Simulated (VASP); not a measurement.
# TaC: structure and properties in VASP, part 3 of 4

Aim: relax TaC, then compute properties on the relaxed cell. The start is a cell from a database of measured crystal structures.

VASP 6.6.1; PBE with D3(BJ); plane waves and PAW (Ta_pv, C).

Still holding for the runs below: This run has no spin polarisation. Its electron count is odd, so without a moment it is a metal by construction.

So far. Step 4 (Band structure (PBE + D3(BJ))): There is no gap at this level. Step 5 (Total and projected DOS (PBE + D3(BJ))): The finer mesh and the other smearing move the Fermi level by +0.08 eV from the 9×9×9 run, one measure of the sampling error in the zero of the bands above. Of the states within 0.3 eV of the Fermi level, the largest shares in the PAW spheres are Ta d 54 % and C p 13 %. The rest lies in smaller channels or between the spheres.

The database entry behind the starting cell differs from later determinations by our own check (0.1 to 0.3 % short, probably kX units), so it need not match the best structure at ambient conditions.

## 6. Zone-centre phonons (PBE + D3(BJ))

Zone-centre modes test whether the atoms sit at a minimum within this cell. IBRION = 6 takes the force constants from differences of forces between displaced cells, so the forces must be tight.

The input, INCAR:

```
SYSTEM = TaC
PREC = Accurate
ENCUT = 520
EDIFF = 1E-08
NELM = 100
ISMEAR = 1
SIGMA = 0.2
LREAL = .FALSE.
ALGO = Normal
GGA = PE
IVDW = 12
NBANDS = 13
LORBIT = 11
LWAVE = .FALSE.
LCHARG = .FALSE.
KPAR = 2
IBRION = 6
NFREE = 2
POTIM = 0.015
ISIF = 2
NSW = 1
```

The input, POSCAR:

```
TaC
1.0
    0.0000000000      2.2243448053      2.2243448053
    2.2243448053      0.0000000000      2.2243448053
    2.2243448053      2.2243448053      0.0000000000
Ta C
1 1
Direct
    0.0000000000      0.0000000000      0.0000000000
    0.5000000000      0.5000000000      0.5000000000
```

The input, KPOINTS:

```
Automatic mesh
0
Gamma
15 15 15
0 0 0
```

PAW data sets: Ta_pv and C (PBE family, release 64).

Launch:

```
> mpirun -np 2 vasp_std
```

The log of the run:

```text
[... set-up lines as in an earlier step ...]
 entering main loop
       N       E                     dE             d eps       ncg     rms          rms(c)
DAV:   1     0.825913032222E+02    0.82591E+02   -0.81374E+03  3120   0.114E+03
DAV:   2    -0.228100404031E+02   -0.10540E+03   -0.10108E+03  3911   0.301E+02
DAV:   3    -0.256524510716E+02   -0.28424E+01   -0.28232E+01  3688   0.447E+01
DAV:   4    -0.256718272598E+02   -0.19376E-01   -0.19361E-01  3525   0.402E+00
DAV:   5    -0.256719647067E+02   -0.13745E-03   -0.13744E-03  3674   0.307E-01    0.249E+01
DAV:   6    -0.222407251731E+02    0.34312E+01   -0.92422E+00  3614   0.271E+01    0.919E+00
DAV:   7    -0.222170815526E+02    0.23644E-01   -0.45265E-01  3515   0.516E+00    0.605E+00
DAV:   8    -0.221947872558E+02    0.22294E-01   -0.10479E-01  3705   0.256E+00    0.126E+00
DAV:   9    -0.221887074282E+02    0.60798E-02   -0.15334E-02  3615   0.805E-01    0.123E-01
DAV:  10    -0.221887585609E+02   -0.51133E-04   -0.83593E-04  3790   0.347E-01    0.503E-02
DAV:  11    -0.221887014503E+02    0.57111E-04   -0.93327E-05  3743   0.933E-02    0.112E-02
DAV:  12    -0.221887004487E+02    0.10016E-05   -0.15079E-05  3655   0.332E-02    0.403E-03
DAV:  13    -0.221886997921E+02    0.65665E-06   -0.29882E-07  3851   0.523E-03    0.394E-03
DAV:  14    -0.221886997725E+02    0.19550E-07   -0.12537E-07  3655   0.256E-03    0.449E-04
DAV:  15    -0.221886997866E+02   -0.14032E-07   -0.42466E-09  1770   0.585E-04    0.137E-04
DAV:  16    -0.221886997906E+02   -0.40814E-08   -0.89915E-10  1585   0.242E-04
   1 F= -.23112574E+02 E0= -.23111283E+02  d E =-.387272E-02
 Found     2 degrees of freedom:
 Finite differences POTIM= 0.01500 DOF=   2
 bond charge predicted
       N       E                     dE             d eps       ncg     rms          rms(c)
DAV:   1    -0.221825254515E+02    0.61743E-02   -0.63362E-01  7568   0.858E+00    0.125E-01
DAV:   2    -0.221872200765E+02   -0.46946E-02   -0.51903E-02  7608   0.214E+00    0.489E-02
DAV:   3    -0.221872291782E+02   -0.91018E-05   -0.17923E-04  8936   0.135E-01    0.273E-02
DAV:   4    -0.221872296587E+02   -0.48046E-06   -0.11841E-05  8511   0.338E-02    0.488E-03
DAV:   5    -0.221872298618E+02   -0.20305E-06   -0.21239E-06  8898   0.114E-02    0.197E-03
DAV:   6    -0.221872298601E+02    0.16448E-08   -0.16811E-07  8443   0.417E-03    0.603E-04
DAV:   7    -0.221872298626E+02   -0.25429E-08   -0.17177E-08  7848   0.129E-03
   2 F= -.23111105E+02 E0= -.23109809E+02  d E =-.388630E-02
[...]
3 F= -.23111105E+02 E0= -.23109809E+02  d E =-.388630E-02
[...]
4 F= -.23111104E+02 E0= -.23109809E+02  d E =-.388629E-02
 Finite differences progress:
  Degree of freedom:   2/  2
  Displacement:        1/  2
  Total:               3/  4
 bond charge predicted
       N       E                     dE             d eps       ncg     rms          rms(c)
DAV:   1    -0.221888578922E+02   -0.16282E-02   -0.14866E+00  7563   0.808E+00    0.222E-01
DAV:   2    -0.221877170526E+02    0.11408E-02   -0.82623E-03  9058   0.722E-01    0.114E-01
DAV:   3    -0.221872150422E+02    0.50201E-03   -0.13878E-03  8587   0.309E-01    0.242E-02
DAV:   4    -0.221872297498E+02   -0.14708E-04   -0.18988E-04  8753   0.996E-02    0.185E-02
DAV:   5    -0.221872297153E+02    0.34547E-07   -0.33393E-06  9028   0.196E-02    0.461E-03
DAV:   6    -0.221872296787E+02    0.36545E-07   -0.36659E-07  8821   0.635E-03    0.150E-03
DAV:   7    -0.221872296836E+02   -0.48258E-08   -0.75350E-08  8636   0.228E-03
   5 F= -.23111104E+02 E0= -.23109809E+02  d E =-.388627E-02
 Finite differences progress:
  Degree of freedom:   2/  2
  Displacement:        2/  2
  Total:               4/  4
```

It took 65 s on 2 MPI ranks of AMD EPYC 9R14 (Zen 4), shared host; peak memory 0.49 GiB.

Parts of OUTCAR (step 6):

```text
   k-points           NKPTS =    120   k-points in BZ     NKDIM =    120   number of bands    NBANDS=     13

   NELECT =      15.0000    total number of electrons

 Edisp (eV)   -0.92387

 E-fermi :   8.4163

 k-point     1 :       0.0000    0.0000    0.0000
  band No.  band energies     occupation
    ...
      6       7.0860      2.00000
      7       7.0993      2.00000
      8       7.9379      2.00370
      9       7.9705      2.00713
     10       7.9705      2.00713
     11       9.1016     -0.00001
     12       9.1222     -0.00001
     13      15.0673      0.00000

 Edisp (eV)   -0.92387

  Total      -0.00672    -0.01975    -0.01975     0.00000    -0.00000    -0.00000
  in kB      -0.48892    -1.43781    -1.43781     0.00000    -0.00000    -0.00000
  external pressure =       -1.12 kB  Pullay stress =        0.00 kB

 POSITION                                       TOTAL-FORCE (eV/Angst)
 -----------------------------------------------------------------------------------
      0.00000      0.00000      0.00000        -0.195750      0.000000      0.000000
      2.20934      2.22434      2.22434         0.195750      0.000000      0.000000
 -----------------------------------------------------------------------------------
    total drift:                               -0.000069     -0.000000     -0.000000

  FREE ENERGIE OF THE ION-ELECTRON SYSTEM (eV)
  ---------------------------------------------------
  free  energy   TOTEN  =       -23.1111043911 eV

  energy  without entropy=      -23.1072181184  energy(sigma->0) =      -23.10980897

 Eigenvectors and eigenvalues of the dynamical matrix
 ----------------------------------------------------

   1 f  =   16.828687 THz   105.737758 2PiTHz  561.344570 cm-1    69.597825 meV
             X         Y         Z           dx          dy          dz
      0.000000  0.000000  0.000000     0.000000    0.249526    0.000000
      2.224345  2.224345  2.224345     0.000000   -0.968368    0.000000

   2 f  =   16.828687 THz   105.737758 2PiTHz  561.344570 cm-1    69.597825 meV
             X         Y         Z           dx          dy          dz
      0.000000  0.000000  0.000000    -0.249526    0.000000    0.000000
      2.224345  2.224345  2.224345     0.968368    0.000000    0.000000

   3 f  =   16.828687 THz   105.737758 2PiTHz  561.344570 cm-1    69.597825 meV
             X         Y         Z           dx          dy          dz
      0.000000  0.000000  0.000000     0.000000    0.000000   -0.249526
      2.224345  2.224345  2.224345     0.000000    0.000000    0.968368

   4 f/i=    0.000578 THz     0.003630 2PiTHz    0.019274 cm-1     0.002390 meV
             X         Y         Z           dx          dy          dz
      0.000000  0.000000  0.000000     0.000000   -0.968368    0.000000
      2.224345  2.224345  2.224345     0.000000   -0.249526    0.000000

   5 f/i=    0.000578 THz     0.003630 2PiTHz    0.019274 cm-1     0.002390 meV
             X         Y         Z           dx          dy          dz
      0.000000  0.000000  0.000000     0.968368    0.000000    0.000000
      2.224345  2.224345  2.224345     0.249526    0.000000    0.000000

   6 f/i=    0.000578 THz     0.003630 2PiTHz    0.019274 cm-1     0.002390 meV
             X         Y         Z           dx          dy          dz
      0.000000  0.000000  0.000000     0.000000    0.000000    0.968368
      2.224345  2.224345  2.224345     0.000000    0.000000    0.249526

 ELASTIC MODULI CONTR FROM IONIC RELAXATION (kBar)
 Direction    XX          YY          ZZ          XY          YZ          ZX
 --------------------------------------------------------------------------------
 XX           0.0000      0.0000      0.0000      0.0000      0.0000      0.0000
 YY           0.0000      0.0000      0.0000      0.0000      0.0000      0.0000
 ZZ           0.0000      0.0000      0.0000      0.0000      0.0000      0.0000
 XY           0.0000      0.0000      0.0000      0.0000      0.0000      0.0000
 YZ           0.0000      0.0000      0.0000      0.0000      0.0000      0.0000
 ZX           0.0000      0.0000      0.0000      0.0000      0.0000      0.0000
 --------------------------------------------------------------------------------

[... 6 parts as in an earlier step ...]

[... 10 further parts left out ...]
```

CONTCAR:

```
TaC
   1.00000000000000
     0.0000000000000000    2.2243448052999999    2.2243448052999999
     2.2243448052999999    0.0000000000000000    2.2243448052999999
     2.2243448052999999    2.2243448052999999    0.0000000000000000
  Ta              C
     1     1
Direct
     0.0000000000000000    0.0000000000000000    0.0000000000000000
     0.5033717794031436    0.4966282205968564    0.4966282205968564
```

The last energy, forces, stress and levels in OUTCAR belong to the last displaced cell, not to the cell of POSCAR.

This step gave:

```
bands                     : 13
irreducible k-points      : 120
pressure of the cell      : -0.1470 GPa
largest force of the cell : 0 eV/Å
```

The modes at Γ (shares of kinetic energy by element, %):

| mode | frequency (cm⁻¹) | symmetry | Ta % | C % |
| --- | --- | --- | --- | --- |
| 1 | 0.0 | acoustic | 94 | 6 |
| 2 | 0.0 | acoustic | 94 | 6 |
| 3 | 0.0 | acoustic | 94 | 6 |
| 4 | 561.3 | T1u | 6 | 94 |
| 5 | 561.3 | T1u | 6 | 94 |
| 6 | 561.3 | T1u | 6 | 94 |

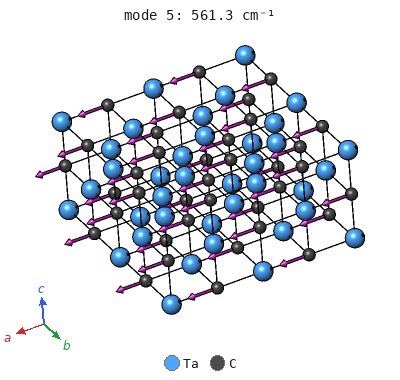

Displacement patterns of mode 5 at Γ; arrows are exaggerated. 2×2×1 conventional cells are drawn. Some periodic images of atoms are drawn too.

The three acoustic modes come out at zero, and all others are real. By the characters of their eigenvectors the optical modes sort into (cm⁻¹) infrared active: T1u 561.

## 7. Volume scan with PBE + D3(BJ)

An equation of state needs energies on both sides of the minimum, all on one mesh and cutoff.

The input, INCAR:

```
SYSTEM = TaC
PREC = Accurate
ENCUT = 520
EDIFF = 1E-06
NELM = 100
ISMEAR = 0
SIGMA = 0.05
LREAL = .FALSE.
ALGO = Normal
GGA = PE
IVDW = 12
NBANDS = 13
LORBIT = 11
LWAVE = .FALSE.
LCHARG = .FALSE.
KPAR = 2
ISIF = 2
```

The input, POSCAR:

```
TaC
1.0
    0.0000000000      2.1789372723      2.1789372723
    2.1789372723      0.0000000000      2.1789372723
    2.1789372723      2.1789372723      0.0000000000
Ta C
1 1
Direct
    0.0000000000      0.0000000000      0.0000000000
    0.5000000000      0.5000000000      0.5000000000
```

The input, KPOINTS:

```
Automatic mesh
0
Gamma
9 9 9
0 0 0
```

Launch:

```
> mpirun -np 2 vasp_std
```

The log of the run:

```text
[... set-up lines as in an earlier step ...]
 entering main loop
       N       E                     dE             d eps       ncg     rms          rms(c)
DAV:   1     0.770347953164E+02    0.77035E+02   -0.81271E+03   910   0.115E+03
DAV:   2    -0.229075206427E+02   -0.99942E+02   -0.95333E+02  1115   0.298E+02
DAV:   3    -0.254942212859E+02   -0.25867E+01   -0.25677E+01  1108   0.432E+01
DAV:   4    -0.255110547420E+02   -0.16833E-01   -0.16826E-01  1020   0.368E+00
DAV:   5    -0.255111528846E+02   -0.98143E-04   -0.98140E-04  1078   0.262E-01    0.280E+01
DAV:   6    -0.220634978773E+02    0.34477E+01   -0.88086E+00  1058   0.271E+01    0.107E+01
DAV:   7    -0.220521417296E+02    0.11356E-01   -0.45842E-01  1045   0.521E+00    0.663E+00
DAV:   8    -0.220303531494E+02    0.21789E-01   -0.80113E-02  1075   0.216E+00    0.127E+00
DAV:   9    -0.220247120401E+02    0.56411E-02   -0.13320E-02  1030   0.775E-01    0.118E-01
DAV:  10    -0.220247595381E+02   -0.47498E-04   -0.68176E-04  1055   0.308E-01    0.491E-02
DAV:  11    -0.220247375433E+02    0.21995E-04   -0.40510E-05  1080   0.668E-02    0.974E-03
DAV:  12    -0.220247362660E+02    0.12772E-05   -0.69748E-06  1045   0.241E-02    0.272E-03
DAV:  13    -0.220247359264E+02    0.33965E-06   -0.16639E-07   490   0.393E-03
   1 F= -.23010240E+02 E0= -.23009186E+02  d E =-.210896E-02
```

Elapsed: 4 s, on 2 MPI ranks; peak memory 0.25 GiB.

From OUTCAR (step 7):

```text
   ENCUT  =  520.0 eV  38.22 Ry    6.18 a.u.   5.73  5.73  5.73*2*pi/ulx,y,z

   NELECT =      15.0000    total number of electrons

 E-fermi :   9.0344

 k-point     1 :       0.0000    0.0000    0.0000
  band No.  band energies     occupation
    ...
      6       7.6088      2.00000
      7       7.6088      2.00000
      8       8.5902      2.00000
      9       8.5902      2.00000
     10       8.5902      2.00000
     11       9.8030      0.00000
     12       9.8030      0.00000
     13      16.4826      0.00000

 Edisp (eV)   -0.98550

  Total       3.10172     3.10172     3.10172    -0.00000     0.00000    -0.00000
  in kB     240.18645   240.18645   240.18645    -0.00000     0.00000    -0.00000
  external pressure =      240.19 kB  Pullay stress =        0.00 kB

 POSITION                                       TOTAL-FORCE (eV/Angst)
 -----------------------------------------------------------------------------------
      0.00000      0.00000      0.00000        -0.000000      0.000000     -0.000000
      2.17894      2.17894      2.17894         0.000000     -0.000000      0.000000
 -----------------------------------------------------------------------------------
    total drift:                                0.000000     -0.000000     -0.000000

  FREE ENERGIE OF THE ION-ELECTRON SYSTEM (eV)
  ---------------------------------------------------
  free  energy   TOTEN  =       -23.0102401531 eV

  energy  without entropy=      -23.0081311949  energy(sigma->0) =      -23.00918567

[... 4 parts as in an earlier step ...]

[... 12 further parts left out ...]
```

The scan keeps the cell's shape and the fractional positions fixed.

Numbers from this step:

| Item | Value |
| --- | --- |
| irreducible k-points | 35 |
| free energy (TOTEN) | -23.01 eV |
| energy at zero smearing | -23.01 eV |
| Fermi energy | 9.034 eV |
| pressure | 24.02 GPa |

The pressure here is 24.02 GPa.

## 8. Volume scan with PBE + D3(BJ) (run 2)

INCAR is that of step 7.

The input, POSCAR:

```
TaC
1.0
    0.0000000000      2.1942824065      2.1942824065
    2.1942824065      0.0000000000      2.1942824065
    2.1942824065      2.1942824065      0.0000000000
Ta C
1 1
Direct
    0.0000000000      0.0000000000      0.0000000000
    0.5000000000      0.5000000000      0.5000000000
```

KPOINTS is that of step 7.

Launch:

```
> mpirun -np 2 vasp_std
```

The log of the run:

```text
[... set-up lines as in an earlier step ...]
 entering main loop
       N       E                     dE             d eps       ncg     rms          rms(c)
DAV:   1     0.795272496868E+02    0.79527E+02   -0.79123E+03   910   0.114E+03
DAV:   2    -0.228892282043E+02   -0.10242E+03   -0.98043E+02  1115   0.296E+02
DAV:   3    -0.255711535950E+02   -0.26819E+01   -0.26645E+01  1085   0.437E+01
DAV:   4    -0.255875449452E+02   -0.16391E-01   -0.16388E-01  1020   0.385E+00
DAV:   5    -0.255876512264E+02   -0.10628E-03   -0.10628E-03  1101   0.277E-01    0.269E+01
DAV:   6    -0.221408407994E+02    0.34468E+01   -0.89611E+00  1050   0.271E+01    0.102E+01
DAV:   7    -0.221277059125E+02    0.13135E-01   -0.45652E-01  1045   0.520E+00    0.639E+00
DAV:   8    -0.221057499610E+02    0.21956E-01   -0.87710E-02  1080   0.228E+00    0.126E+00
DAV:   9    -0.220999196115E+02    0.58303E-02   -0.14035E-02  1040   0.786E-01    0.120E-01
DAV:  10    -0.220999632873E+02   -0.43676E-04   -0.72538E-04  1070   0.318E-01    0.516E-02
DAV:  11    -0.220999369292E+02    0.26358E-04   -0.47524E-05  1080   0.731E-02    0.996E-03
DAV:  12    -0.220999357003E+02    0.12289E-05   -0.79600E-06  1075   0.254E-02    0.300E-03
DAV:  13    -0.220999352512E+02    0.44901E-06   -0.18988E-07   490   0.425E-03
   1 F= -.23064039E+02 E0= -.23063064E+02  d E =-.195066E-02
```

It took 4 s on 2 MPI ranks; peak memory 0.25 GiB; 6.7 s of CPU time.

From OUTCAR (step 8):

```text
   ENCUT  =  520.0 eV  38.22 Ry    6.18 a.u.   5.77  5.77  5.77*2*pi/ulx,y,z

   NELECT =      15.0000    total number of electrons

 E-fermi :   8.8159

 k-point     1 :       0.0000    0.0000    0.0000
  band No.  band energies     occupation
    ...
      6       7.4304      2.00000
      7       7.4304      2.00000
      8       8.3818      2.00000
      9       8.3818      2.00000
     10       8.3818      2.00000
     11       9.5574      0.00000
     12       9.5574      0.00000
     13      16.0004      0.00000

 Edisp (eV)   -0.96410

  Total       2.00050     2.00050     2.00050    -0.00000     0.00000     0.00000
  in kB     151.68496   151.68496   151.68496    -0.00000     0.00000     0.00000
  external pressure =      151.68 kB  Pullay stress =        0.00 kB

 POSITION                                       TOTAL-FORCE (eV/Angst)
 -----------------------------------------------------------------------------------
      0.00000      0.00000      0.00000         0.000000      0.000000     -0.000000
      2.19428      2.19428      2.19428        -0.000000      0.000000      0.000000
 -----------------------------------------------------------------------------------
    total drift:                                0.000000     -0.000000     -0.000000

  FREE ENERGIE OF THE ION-ELECTRON SYSTEM (eV)
  ---------------------------------------------------
  free  energy   TOTEN  =       -23.0640388883 eV

  energy  without entropy=      -23.0620882310  energy(sigma->0) =      -23.06306356

[... 4 parts as in an earlier step ...]

[... 12 further parts left out ...]
```

Numbers from this step:

```yaml
free_energy_toten: -23.06 eV
energy_at_zero_smearing: -23.06 eV
fermi_energy: 8.816 eV
pressure: 15.17 GPa
```

The pressure falls from 24.02 to 15.17 GPa.

The run ends at a pressure of 15.17 GPa.

## 9. Volume scan with PBE + D3(BJ) (run 3)

INCAR is that of step 8.

The input, POSCAR:

```
TaC
1.0
    0.0000000000      2.2094158669      2.2094158669
    2.2094158669      0.0000000000      2.2094158669
    2.2094158669      2.2094158669      0.0000000000
Ta C
1 1
Direct
    0.0000000000      0.0000000000      0.0000000000
    0.5000000000      0.5000000000      0.5000000000
```

KPOINTS is that of step 8.

Launch:

```
> mpirun -np 2 vasp_std
```

The log of the run:

```text
[... set-up lines as in an earlier step ...]
 entering main loop
       N       E                     dE             d eps       ncg     rms          rms(c)
DAV:   1     0.800739734261E+02    0.80074E+02   -0.79640E+03   910   0.114E+03
DAV:   2    -0.229673282590E+02   -0.10304E+03   -0.98988E+02  1120   0.302E+02
DAV:   3    -0.256255238122E+02   -0.26582E+01   -0.26399E+01  1090   0.436E+01
DAV:   4    -0.256420331587E+02   -0.16509E-01   -0.16504E-01  1025   0.389E+00
[...]
DAV:  11    -0.221512121290E+02    0.30912E-04   -0.54394E-05  1075   0.773E-02    0.101E-02
DAV:  12    -0.221512109698E+02    0.11592E-05   -0.91883E-06  1050   0.269E-02    0.330E-03
DAV:  13    -0.221512104446E+02    0.52513E-06   -0.21072E-07   500   0.450E-03
   1 F= -.23094788E+02 E0= -.23093869E+02  d E =-.183738E-02
```

Wall time 4 s (2 MPI ranks); peak memory 0.24 GiB.

From OUTCAR (step 9):

```text
 Edisp (eV)   -0.94358

  Total       0.96906     0.96906     0.96906    -0.00000    -0.00000     0.00000
  in kB      71.97763    71.97763    71.97763    -0.00000    -0.00000     0.00000
  external pressure =       71.98 kB  Pullay stress =        0.00 kB

 POSITION                                       TOTAL-FORCE (eV/Angst)
 -----------------------------------------------------------------------------------
      0.00000      0.00000      0.00000        -0.000000     -0.000000     -0.000000
      2.20942      2.20942      2.20942         0.000000      0.000000      0.000000
 -----------------------------------------------------------------------------------
    total drift:                                0.000000     -0.000000     -0.000000

  FREE ENERGIE OF THE ION-ELECTRON SYSTEM (eV)
  ---------------------------------------------------
  free  energy   TOTEN  =       -23.0947880600 eV

  energy  without entropy=      -23.0929506798  energy(sigma->0) =      -23.09386937

[... 1 part as in an earlier step ...]

[... 2 further parts left out ...]
[key lines of the parts left out:]
E-fermi :   8.6043
```

The pressure falls from 15.17 to 7.20 GPa.

The run ends at a pressure of 7.20 GPa.

(Continued in part 4 of 4.)

[Lines on the potential files, build, host, timing and source positions are cut from VASP's logs without a mark.]

[Logs are printed without paths, hosts, clocks, repeated set-up lines and the standing remarks that a program may print on its own settings, such as how far it seeks lower states.]

[Hosts, paths, dates, database ids (printed as entryN), source tags and the programs' standing remarks are cut or masked in the printed files.]

[A measured line is paired with the nearest computed mode of its activity, which favours agreement.]

[In band tables of VASP the shares of atoms and orbitals are scaled to a sum of 1 inside the atoms' spheres.]
